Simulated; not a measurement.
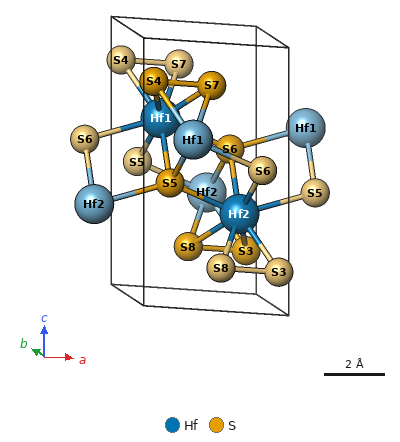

Fig. 1: The input geometry (ball-and-stick view of the cell of the calculation, seen slightly off an axis; neighbours outside the cell are drawn fainter; atoms are numbered from 1 in the order of the input). An atom can appear more than once, as a periodic image. Near neighbours in the periodic cell (some may lie outside the picture): Hf has 8 S at 2.61 to 2.74 Å; S has 2 Hf at 2.62 Å and 1 S at 2.07 Å; S has 4 Hf at 2.61 to 2.74 Å.

HfS$_{3}$: geometry relaxation (part 1 of 2)

System: HfS$_{3}$ (P2₁/m, 8 atoms in the cell).
Method: DFT r2SCAN, scalar-relativistic, plane waves, PAW, no spin polarisation.

The structure was made by swapping elements on the sites of another compound; it need not be a known phase. It belongs to a series of runs on one base structure; here: Zr -> Hf on all its sites, cell and atoms relaxed. Figures and captions count atoms from 1; the log counts them from 0 in places.

## Input
```yaml
crystal:
  lattice:
    - [5.1850638975, 0.0, -0.00198953]
    - [0.0, 3.6497172524, 0.0]
    - [-1.1932315125, 0.0, 9.16983205]
  atoms:
    - { symbol: Hf, position: [0.284764143, 0.75, 0.6507822298] }
    - { symbol: Hf, position: [0.715235857, 0.25, 0.3492177702] }
    - { symbol: S, position: [0.8742985985, 0.75, 0.1776770522] }
    - { symbol: S, position: [0.1257014015, 0.25, 0.8223229478] }
    - { symbol: S, position: [0.2377678006, 0.25, 0.4472328729] }
    - { symbol: S, position: [0.7622321994, 0.75, 0.5527671271] }
    - { symbol: S, position: [0.5241755527, 0.25, 0.8216899394] }
    - { symbol: S, position: [0.4758244473, 0.75, 0.1783100606] }
basis:
  ecutwfc: 500
kpoints:
  mp_grid: { grid: [6, 8, 4] }
hamiltonian:
  xc: r2scan
scf:
  occupations: { method: gaussian, width: 0.02 }
output:
  forces: true
  stress: true
  eigenvalues: true
relax:
  adjacent_minimum: "off"
  f_tol: 0.01
  max_steps: 60
  cell: { stress_tol: 0.1 }
```

Launched with:
```bash
dft run input.yaml --threads 2 --pin off --max-ram 5120MiB --backend cpu --events-out ev --progress --plain --runs-dir out
```

## Log
```
Engine: dft, aarch64-unknown-linux-gnu
Pseudopotentials: kind: paw
Pseudopotential: Hf, paw, valence charge 26, recommended cutoff 500 eV (meta_gga), Hf.paw
Pseudopotential: S, paw, valence charge 6, recommended cutoff 500 eV (meta_gga), S.paw
Functional definition: r2SCAN
  parameter k0 = 0.174
  parameter k1 = 0.065
  parameter a1 = 4.9479
  exchange = r2scan_x(k0 = k0, k1 = k1, a1 = a1)
  correlation = r2scan_c
Crystal: 8 atoms, lattice volume = 173.521 Å³
Basis set: ecut = 500 eV, 4437 PW (Γ), exchange–correlation on 160×108×288 points (64 copies of the dense FFT grid, shifted against one another)
Bands: 53, of which v1, the nominal top of the filled ones, is band 44 counted from 1 (43 counted from 0)
Symmetry: 4 space group operations
Space group: P21/m (ITA 11), of the structure as read, at distance tolerance 5.6e-5 Å
k-points: 70 of 192
Non-local potential: Hf, projectors of the file, l = 0: 3, l = 1: 2, l = 2: 2, l = 3: 3
Non-local potential: S, projectors of the file, l = 0: 2, l = 1: 2, l = 2: 2
PAW form: soft (Blöchl's): semilocal exchange-correlation on the pseudo side does not see the compensation charge
PAW frozen core: Hf, regenerated for the run's functional (the file was generated under x = pbe(κ = 0.804, μ = 0.2195149727645171), c = pbe(β = 0.06672455060314922))
PAW frozen core: S, regenerated for the run's functional (the file was generated under x = pbe(κ = 0.804, μ = 0.2195149727645171), c = pbe(β = 0.06672455060314922))
PAW one-centre angular grid: Hf, 974 points (default); XC on 160 Gauss nodes
PAW one-centre angular grid: S, 302 points (default); XC on 160 Gauss nodes
Initial density: superposition of atomic densities (neutral atoms: chi_scale 0, normalization atom), corrected by the library's trained network
Initial wavefunctions: pseudopotential atomic-orbital guess
Functional: x = r2scan, c = r2scan; τ floored in thin density (d = 2e-4 eV/Å³)
SCF iter   1: F=—  HF=-36911.859537 eV  |F-HF|=—  |Δ(HF+E_count)|=         —  Δρ=6.90e-3  dr2=6.30e-2  dr2_τ=1.66e-1  ethr=1.77e-3  ⟨swp⟩=6.2  Hψ=14787  notcnv=0  defer=3
preconditioner: auto → Resta (q_TF=auto, 2.436 Å⁻¹)  ε∞=4.9  [insulator: Δε(μ)=1.493 eV  Ē_g=12.159 eV  σ=0.020 eV  W_gap=1.00  n_scr=44 (ndim 8)  ℏωp=23.9 eV  f_vac=0.074  D(μ)=0.00/eV (n_scr^D=0)  ε∞_Penn≈4.9]
SCF iter   2: F=—  HF=-36911.958275 eV  |F-HF|=—  |Δ(HF+E_count)|=   9.87e-2  Δρ=4.12e-3  dr2=3.17e-2  dr2_τ=2.13e-3  ethr=7.16e-5  ⟨swp⟩=2.7  Hψ=7908  notcnv=0  defer=209
SCF iter   3: F=—  HF=-36911.956257 eV  |F-HF|=—  |Δ(HF+E_count)|=   2.02e-3  Δρ=2.45e-3  dr2=7.15e-3  dr2_τ=7.11e-4  ethr=3.60e-5  ⟨swp⟩=2.8  Hψ=6422  notcnv=0  defer=209
SCF iter   4: F=—  HF=-36911.958631 eV  |F-HF|=—  |Δ(HF+E_count)|=   2.37e-3  Δρ=4.50e-4  dr2=2.63e-4  dr2_τ=1.54e-5  ethr=8.13e-6  ⟨swp⟩=2.0  Hψ=6278  notcnv=0  defer=209
SCF iter   5: F=—  HF=-36911.958767 eV  |F-HF|=—  |Δ(HF+E_count)|=   1.36e-4  Δρ=1.00e-4  dr2=2.98e-5  dr2_τ=3.01e-6  ethr=2.98e-7  ⟨swp⟩=2.0  Hψ=6439  notcnv=0  defer=209
SCF iter   6: F=—  HF=-36911.958867 eV  |F-HF|=—  |Δ(HF+E_count)|=   1.01e-4  Δρ=3.40e-5  dr2=2.32e-6  dr2_τ=1.67e-7  ethr=3.39e-8  ⟨swp⟩=2.0  Hψ=4642  notcnv=0  defer=209
SCF iter   7: F=—  HF=-36911.958868 eV  |F-HF|=—  |Δ(HF+E_count)|=   1.13e-6  Δρ=9.19e-6  dr2=2.50e-7  dr2_τ=1.95e-8  ethr=2.64e-9  ⟨swp⟩=2.0  Hψ=5782  notcnv=0  defer=209
SCF iter   8: F=-36911.958868 eV  HF=-36911.958868 eV  |F-HF|=1.89e-10  |Δ(HF+E_count)|=   2.24e-8  Δρ=2.59e-6  dr2=1.99e-8  dr2_τ=1.42e-9  ethr=1.14e-10  ⟨swp⟩=9.4  Hψ=15372  notcnv=0
SCF 1 converged in 8 iterations: F = -36911.958868 eV  dr2 = 1.99e-8
  greatest PAW one-centre occupation: 0.998 electrons in one spin orbital (limit 2), on the Hf atom at site 1 (counted from 0), in its partial waves of l = 3
relax step   1: F+E_penalty+E_count = -36911.95886847 eV  Δ(F+E_penalty+E_count) = +0.000e0 eV  max|allowed force component| = 2.188e-1 eV/Å  Δτ_max = 0.0000 Å  P = -1.951 GPa  Ω = 173.521 Å³  (8 SCF iters, dr2 threshold 1.00e-7 eV, accepted)
Crystal: 8 atoms, lattice volume = 166.573 Å³
Basis set: ecut = 500 eV, 4227 PW (Γ), exchange–correlation on 160×108×288 points (64 copies of the dense FFT grid, shifted against one another)
Initial density: handed on by an earlier stage of this run
Initial wavefunctions: those handed on with the density
iter 1 solved again at ethr=2.98e-4 eV; its pass at ethr=3.10e-3 eV (dr2=2.62e-1 eV) is discarded
SCF iter   1: F=—  HF=-36911.853585 eV  |F-HF|=—  |Δ(HF+E_count)|=         —  Δρ=6.94e-3  dr2=2.70e-1  dr2_τ=2.00e-1  ethr=2.98e-4  ⟨swp⟩=1.8  Hψ=17372  notcnv=0
preconditioner: auto → Resta (q_TF=auto, 2.453 Å⁻¹)  ε∞=5.1  [insulator: Δε(μ)=1.322 eV  Ē_g=12.112 eV  σ=0.020 eV  W_gap=1.00  n_scr=40 (ndim 8)  ℏωp=24.4 eV  f_vac=0.081  D(μ)=0.00/eV (n_scr^D=0)  ε∞_Penn≈5.1]
SCF iter   2: F=—  HF=-36911.953694 eV  |F-HF|=—  |Δ(HF+E_count)|=   1.00e-1  Δρ=2.53e-3  dr2=1.16e-2  dr2_τ=4.44e-3  ethr=2.98e-4  ⟨swp⟩=3.2  Hψ=6055  notcnv=0
SCF iter   3: F=—  HF=-36911.952523 eV  |F-HF|=—  |Δ(HF+E_count)|=   1.17e-3  Δρ=1.35e-3  dr2=4.17e-3  dr2_τ=1.35e-4  ethr=1.32e-5  ⟨swp⟩=2.0  Hψ=6758  notcnv=0  defer=21
SCF iter   4: F=—  HF=-36911.951845 eV  |F-HF|=—  |Δ(HF+E_count)|=   6.78e-4  Δρ=6.77e-4  dr2=9.25e-4  dr2_τ=2.47e-5  ethr=4.73e-6  ⟨swp⟩=2.1  Hψ=6485  notcnv=0  defer=21
SCF iter   5: F=—  HF=-36911.951839 eV  |F-HF|=—  |Δ(HF+E_count)|=   6.10e-6  Δρ=1.83e-4  dr2=5.52e-5  dr2_τ=3.47e-6  ethr=1.05e-6  ⟨swp⟩=2.8  Hψ=6176  notcnv=0  defer=21
SCF iter   6: F=—  HF=-36911.951955 eV  |F-HF|=—  |Δ(HF+E_count)|=   1.16e-4  Δρ=4.45e-5  dr2=3.99e-6  dr2_τ=6.99e-7  ethr=6.27e-8  ⟨swp⟩=2.0  Hψ=5142  notcnv=0  defer=21
SCF iter   7: F=-36911.951956 eV  HF=-36911.951956 eV  |F-HF|=1.04e-7  |Δ(HF+E_count)|=   9.86e-7  Δρ=1.49e-5  dr2=5.87e-7  dr2_τ=3.66e-8  ethr=9.09e-10  ⟨swp⟩=7.1  Hψ=16101  notcnv=0
SCF 2 converged in 7 iterations: F = -36911.951956 eV  dr2 = 5.87e-7
relax step   2: F+E_penalty+E_count = -36911.95195559 eV  Δ(F+E_penalty+E_count) = +6.913e-3 eV  max|allowed force component| = 2.330e-1 eV/Å  Δτ_max = 0.0522 Å  P = +2.650 GPa  Ω = 166.573 Å³  energy of the carried Pulay correction = +8.020e-4 eV  (7 SCF iters, dr2 threshold 8.00e-7 eV, rejected (line search))
Crystal: 8 atoms, lattice volume = 170.000 Å³
Basis set: ecut = 500 eV, 4333 PW (Γ), exchange–correlation on 160×108×288 points (64 copies of the dense FFT grid, shifted against one another)
iter 1 solved again at ethr=9.98e-5 eV; its pass at ethr=3.10e-3 eV (dr2=8.78e-2 eV) is discarded
SCF iter   1: F=—  HF=-36911.923292 eV  |F-HF|=—  |Δ(HF+E_count)|=         —  Δρ=5.14e-3  dr2=8.83e-2  dr2_τ=1.74e-1  ethr=9.98e-5  ⟨swp⟩=2.0  Hψ=17332  notcnv=0
preconditioner: auto → Resta (q_TF=auto, 2.445 Å⁻¹)  ε∞=5.0  [insulator: Δε(μ)=1.512 eV  Ē_g=12.040 eV  σ=0.020 eV  W_gap=1.00  n_scr=40 (ndim 8)  ℏωp=24.2 eV  f_vac=0.074  D(μ)=0.00/eV (n_scr^D=0)  ε∞_Penn≈5.0]
SCF iter   2: F=—  HF=-36911.992482 eV  |F-HF|=—  |Δ(HF+E_count)|=   6.92e-2  Δρ=2.22e-3  dr2=6.62e-3  dr2_τ=1.35e-3  ethr=9.98e-5  ⟨swp⟩=3.3  Hψ=7840  notcnv=0
SCF iter   3: F=—  HF=-36911.992150 eV  |F-HF|=—  |Δ(HF+E_count)|=   3.31e-4  Δρ=9.87e-4  dr2=1.64e-3  dr2_τ=8.77e-5  ethr=7.52e-6  ⟨swp⟩=2.1  Hψ=6645  notcnv=0
SCF iter   4: F=—  HF=-36911.992006 eV  |F-HF|=—  |Δ(HF+E_count)|=   1.44e-4  Δρ=3.95e-4  dr2=2.70e-4  dr2_τ=1.29e-5  ethr=1.86e-6  ⟨swp⟩=2.0  Hψ=6468  notcnv=0
SCF iter   5: F=—  HF=-36911.992008 eV  |F-HF|=—  |Δ(HF+E_count)|=   1.85e-6  Δρ=1.24e-4  dr2=2.80e-5  dr2_τ=1.59e-6  ethr=3.07e-7  ⟨swp⟩=2.0  Hψ=6032  notcnv=0
SCF iter   6: F=—  HF=-36911.992018 eV  |F-HF|=—  |Δ(HF+E_count)|=   9.53e-6  Δρ=3.62e-5  dr2=2.03e-6  dr2_τ=2.37e-7  ethr=3.18e-8  ⟨swp⟩=2.0  Hψ=5670  notcnv=0
SCF iter   7: F=—  HF=-36911.992112 eV  |F-HF|=—  |Δ(HF+E_count)|=   9.45e-5  Δρ=8.55e-6  dr2=1.67e-7  dr2_τ=6.76e-9  ethr=2.31e-9  ⟨swp⟩=3.0  Hψ=6417  notcnv=0
SCF iter   8: F=—  HF=-36911.992112 eV  |F-HF|=—  |Δ(HF+E_count)|=   5.75e-8  Δρ=1.97e-6  dr2=9.97e-9  dr2_τ=5.88e-10  ethr=1.90e-10  ⟨swp⟩=2.0  Hψ=6790  notcnv=0
SCF iter   9: F=—  HF=-36911.992112 eV  |F-HF|=—  |Δ(HF+E_count)|=   3.33e-9  Δρ=5.13e-7  dr2=6.55e-10  dr2_τ=5.78e-11  ethr=1.13e-11  ⟨swp⟩=2.0  Hψ=6090  notcnv=0
SCF iter  10: F=-36911.992112 eV  HF=-36911.992112 eV  |F-HF|=1.46e-11  |Δ(HF+E_count)|=  1.89e-10  Δρ=1.53e-7  dr2=5.32e-11  dr2_τ=6.62e-12  ethr=1.00e-12  ⟨swp⟩=4.8  Hψ=13894  notcnv=0
SCF 3 converged in 10 iterations: F = -36911.992112 eV  dr2 = 5.32e-11
relax step   3: F+E_penalty+E_count = -36911.99211214 eV  Δ(F+E_penalty+E_count) = -3.324e-2 eV  max|allowed force component| = 4.749e-2 eV/Å  Δτ_max = 0.0167 Å  P = -0.230 GPa  Ω = 170.000 Å³  energy of the carried Pulay correction = +4.024e-4 eV  (10 SCF iters, accepted)
Crystal: 8 atoms, lattice volume = 169.677 Å³
Basis set: ecut = 500 eV, 4319 PW (Γ), exchange–correlation on 160×108×288 points (64 copies of the dense FFT grid, shifted against one another)
iter 1 solved again at ethr=2.14e-6 eV; its pass at ethr=3.10e-3 eV (dr2=1.88e-3 eV) is discarded
SCF iter   1: F=—  HF=-36911.989792 eV  |F-HF|=—  |Δ(HF+E_count)|=         —  Δρ=9.93e-4  dr2=1.85e-3  dr2_τ=8.42e-3  ethr=2.14e-6  ⟨swp⟩=2.0  Hψ=16850  notcnv=0
preconditioner: auto → Resta (q_TF=auto, 2.446 Å⁻¹)  ε∞=5.0  [insulator: Δε(μ)=1.476 eV  Ē_g=12.043 eV  σ=0.020 eV  W_gap=1.00  n_scr=40 (ndim 8)  ℏωp=24.2 eV  f_vac=0.074  D(μ)=0.00/eV (n_scr^D=0)  ε∞_Penn≈5.0]
SCF iter   2: F=—  HF=-36911.993213 eV  |F-HF|=—  |Δ(HF+E_count)|=   3.42e-3  Δρ=4.97e-4  dr2=2.68e-4  dr2_τ=2.76e-5  ethr=2.10e-6  ⟨swp⟩=2.1  Hψ=7439  notcnv=0
SCF iter   3: F=—  HF=-36911.993308 eV  |F-HF|=—  |Δ(HF+E_count)|=   9.58e-5  Δρ=1.58e-4  dr2=3.69e-5  dr2_τ=4.09e-6  ethr=3.05e-7  ⟨swp⟩=2.0  Hψ=5972  notcnv=0
SCF iter   4: F=—  HF=-36911.993307 eV  |F-HF|=—  |Δ(HF+E_count)|=   1.62e-6  Δρ=6.31e-5  dr2=6.71e-6  dr2_τ=4.61e-7  ethr=4.19e-8  ⟨swp⟩=2.0  Hψ=6777  notcnv=0
SCF iter   5: F=—  HF=-36911.993307 eV  |F-HF|=—  |Δ(HF+E_count)|=   3.16e-7  Δρ=2.18e-5  dr2=9.67e-7  dr2_τ=5.77e-8  ethr=7.63e-9  ⟨swp⟩=2.0  Hψ=6634  notcnv=0
SCF iter   6: F=-36911.993307 eV  HF=-36911.993307 eV  |F-HF|=4.91e-8  |Δ(HF+E_count)|=   4.12e-7  Δρ=8.14e-6  dr2=1.01e-7  dr2_τ=4.18e-9  ethr=4.00e-10  ⟨swp⟩=5.8  Hψ=15536  notcnv=0
SCF 4 converged in 6 iterations: F = -36911.993307 eV  dr2 = 1.01e-7
relax step   4: F+E_penalty+E_count = -36911.99330702 eV  Δ(F+E_penalty+E_count) = -1.195e-3 eV  max|allowed force component| = 5.278e-2 eV/Å  Δτ_max = 0.0083 Å  P = -0.078 GPa  Ω = 169.677 Å³  energy of the carried Pulay correction = +4.397e-4 eV  (6 SCF iters, dr2 threshold 3.52e-7 eV, accepted)
Crystal: 8 atoms, lattice volume = 169.701 Å³
Basis set: ecut = 500 eV, 4329 PW (Γ), exchange–correlation on 160×108×288 points (64 copies of the dense FFT grid, shifted against one another)
iter 1 solved again at ethr=5.83e-8 eV; its pass at ethr=3.10e-3 eV (dr2=5.13e-5 eV) is discarded
SCF iter   1: F=—  HF=-36911.993500 eV  |F-HF|=—  |Δ(HF+E_count)|=         —  Δρ=1.73e-4  dr2=4.61e-5  dr2_τ=1.52e-4  ethr=5.83e-8  ⟨swp⟩=3.0  Hψ=17888  notcnv=0
preconditioner: auto → Resta (q_TF=auto, 2.445 Å⁻¹)  ε∞=5.0  [insulator: Δε(μ)=1.480 eV  Ē_g=12.048 eV  σ=0.020 eV  W_gap=1.00  n_scr=40 (ndim 8)  ℏωp=24.2 eV  f_vac=0.075  D(μ)=0.00/eV (n_scr^D=0)  ε∞_Penn≈5.0]
SCF iter   2: F=—  HF=-36911.993589 eV  |F-HF|=—  |Δ(HF+E_count)|=   8.88e-5  Δρ=9.31e-5  dr2=1.16e-5  dr2_τ=3.83e-7  ethr=5.24e-8  ⟨swp⟩=2.0  Hψ=6790  notcnv=0
SCF iter   3: F=—  HF=-36911.993587 eV  |F-HF|=—  |Δ(HF+E_count)|=   1.57e-6  Δρ=1.74e-5  dr2=5.49e-7  dr2_τ=4.99e-8  ethr=1.32e-8  ⟨swp⟩=2.0  Hψ=5369  notcnv=0
SCF iter   4: F=-36911.993587 eV  HF=-36911.993587 eV  |F-HF|=1.63e-8  |Δ(HF+E_count)|=   1.87e-7  Δρ=5.90e-6  dr2=6.52e-8  dr2_τ=5.56e-9  ethr=2.29e-10  ⟨swp⟩=6.6  Hψ=15674  notcnv=0
SCF 5 converged in 4 iterations: F = -36911.993587 eV  dr2 = 6.52e-8
relax step   5: F+E_penalty+E_count = -36911.99358728 eV  Δ(F+E_penalty+E_count) = -2.803e-4 eV  max|allowed force component| = 3.754e-3 eV/Å  Δτ_max = 0.0014 Å  P = +0.003 GPa  Ω = 169.701 Å³  energy of the carried Pulay correction = +4.369e-4 eV  (4 SCF iters, dr2 threshold 2.01e-7 eV, accepted)
Initial wavefunctions: pseudopotential atomic-orbital guess (no wavefunctions were taken with the density)
iter 1 solved again at ethr=1.28e-7 eV; its pass at ethr=3.10e-3 eV (dr2=1.12e-4 eV) is discarded
SCF iter   1: F=—  HF=-36911.993073 eV  |F-HF|=—  |Δ(HF+E_count)|=         —  Δρ=1.61e-5  dr2=9.60e-8  dr2_τ=1.92e-7  ethr=1.28e-7  ⟨swp⟩=3.0  Hψ=24567  notcnv=0
preconditioner: auto → Resta (q_TF=auto, 2.445 Å⁻¹)  ε∞=5.0  [insulator: Δε(μ)=1.478 eV  Ē_g=12.048 eV  σ=0.020 eV  W_gap=1.00  n_scr=40 (ndim 8)  ℏωp=24.2 eV  f_vac=0.075  D(μ)=0.00/eV (n_scr^D=0)  ε∞_Penn≈5.0]
SCF iter   2: F=—  HF=-36911.993170 eV  |F-HF|=—  |Δ(HF+E_count)|=   9.70e-5  Δρ=8.92e-6  dr2=3.68e-8  dr2_τ=2.58e-8  ethr=1.09e-10  ⟨swp⟩=2.5  Hψ=7153  notcnv=0
SCF iter   3: F=—  HF=-36911.993170 eV  |F-HF|=—  |Δ(HF+E_count)|=   7.86e-8  Δρ=4.75e-6  dr2=1.41e-8  dr2_τ=6.37e-9  ethr=4.18e-11  ⟨swp⟩=2.0  Hψ=5895  notcnv=0
SCF iter   4: F=—  HF=-36911.993170 eV  |F-HF|=—  |Δ(HF+E_count)|=   3.28e-8  Δρ=9.28e-7  dr2=1.23e-9  dr2_τ=2.58e-10  ethr=1.61e-11  ⟨swp⟩=2.0  Hψ=6230  notcnv=0
SCF iter   5: F=-36911.993170 eV  HF=-36911.993170 eV  |F-HF|=8.73e-11  |Δ(HF+E_count)|=  8.59e-10  Δρ=3.19e-7  dr2=2.26e-10  dr2_τ=3.30e-11  ethr=1.00e-12  ⟨swp⟩=5.2  Hψ=13799  notcnv=0
SCF 6 converged in 5 iterations: F = -36911.993170 eV  dr2 = 2.26e-10
relax step   6: F+E_penalty+E_count = -36911.99317020 eV  Δ(F+E_penalty+E_count) = +4.171e-4 eV  max|allowed force component| = 3.687e-3 eV/Å  Δτ_max = 0.0000 Å  P = +0.002 GPa  Ω = 169.701 Å³  stress off target by 1.96e-2 GPa  SCF on the basis re-selected at this cell (its energy is not comparable with the rows above)  (5 SCF iters)
```

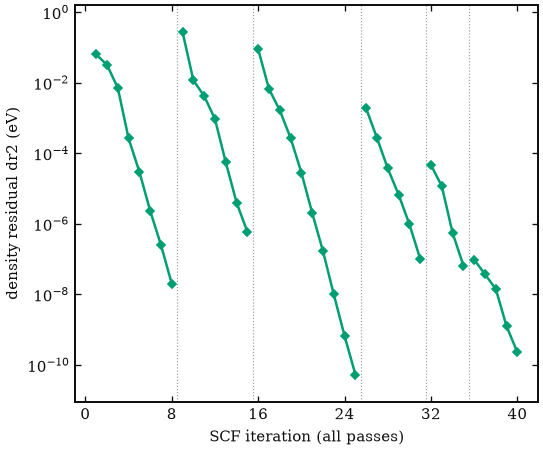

Fig. 2: Convergence of the self-consistent field: density residual dr2 against the SCF iteration. The dotted lines part the SCF passes of the relaxation: geometry steps, rejected trials and re-solves on a re-selected basis. The 6 passes take 4 to 10 iterations each, 40 in all.

The r2SCAN cell relaxation behind this (8 atoms in its input) took 4 min of wall time on 2 threads of Arm Neoverse V2, with a peak memory of 1.1 GiB. The host was shared, and the program was a development build.
